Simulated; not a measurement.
In doubt: one-shot GW on d or f shells is unsure, so the values of those runs are not to be relied on.

A series of runs on GaCuSe2 (I-42d).

```xyz
8
Lattice="-2.8096 2.8096 5.5130 2.8096 -2.8096 5.5130 2.8096 2.8096 -5.5130" Properties=species:S:1:pos:R:3 pbc="T T T"
Ga    0.0000    0.0000    5.5130
Ga    2.8096    0.0000    2.7565
Cu    0.0000    0.0000    0.0000
Cu    0.0000    2.8096    2.7565
Se    1.4083    1.4048    1.3783
Se    1.4048    4.2108   -1.3783
Se    1.4013    1.4048    6.8913
Se    1.4048   -1.4013    4.1348
```

The cell and positions come from the Crystallography Open Database and are kept as given unless a step says otherwise.

Gaps on one mesh (4×4×4 mesh, 726 empty bands, screening to 150 eV, PAW set soft_1 files) as the start is changed. Program: an electronic-structure code.

```csv
run,U (eV),start gap (eV),G0W0 gap (eV)
PBE,0,0.232,0.694
"PBE+U(Ga-d,3)",3,0.235,0.698
"PBE+U(Ga-d,5)",5,0.237,0.701
```

Fit the last column against U by a straight line and predict the withheld run, PBE+U(Ga-d,1) (U = 1). How good is the prediction?

Least squares: the means are x = 2.667 and y = 0.698 eV; Σ(x − x̄)(y − ȳ) = 0.01701 and Σ(x − x̄)² = 12.67, so the slope is 0.001343.

G0W0: 0.694 +0.00134 x eV, with an r.m.s. residual of 0.000 eV. It predicts 0.695 eV; the run gave 0.695 eV, a miss of +0.000 eV, 0 % of the range of the series. The prediction is good.

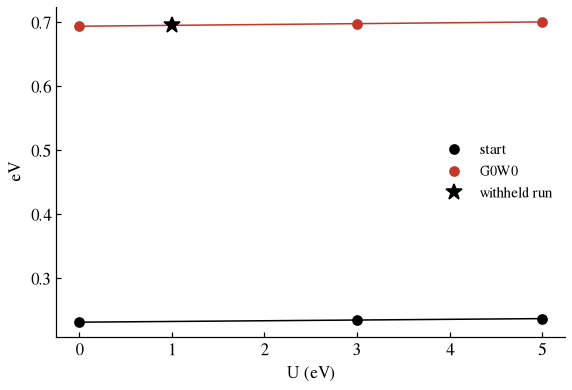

The fit and the withheld run.

The slopes are 0.001 (start) and 0.001 (G0W0) eV per unit.

Limits: not at the basis limit; mesh may overstate the screening; d shell near the gap, gap tends to lie low; no spin-orbit coupling; coarse k mesh.

Wall times in the study that this comes from, which may hold more runs than are used here (G0W0, GaCuSe2, 8 atoms, k-mesh 4×4×4, cutoff 420 eV, 726 empty bands, screening cutoff 150 eV, contour deformation), all on 1 × NVIDIA H100 80GB HBM3 (shared by up to 6 runs) with 2 threads of AMD EPYC 7R13 (Zen 3), shared host:

| level | runs | wall time |
| --- | --- | --- |
| PBE | 1 | 1.8 min |
| PBE+U | 3 | 93 s to 2.4 min each |

[Paths, hosts, dates, memory and timing lines, banners, echoed tables and standing remarks are left out of the program output.]

[Logs are printed without paths, hosts, clocks, repeated set-up lines and the standing remarks that a program may print on its own settings, such as how far it seeks lower states.]

[Runs of the session that timed out or met a known fault of the program may be left out.]

[Cells called generated may have been cut or substituted from an entry of the Crystallography Open Database or the Materials Project.]

[Hosts, paths, dates, database ids (printed as entryN), source tags and the programs' standing remarks are cut or masked in the printed files.]
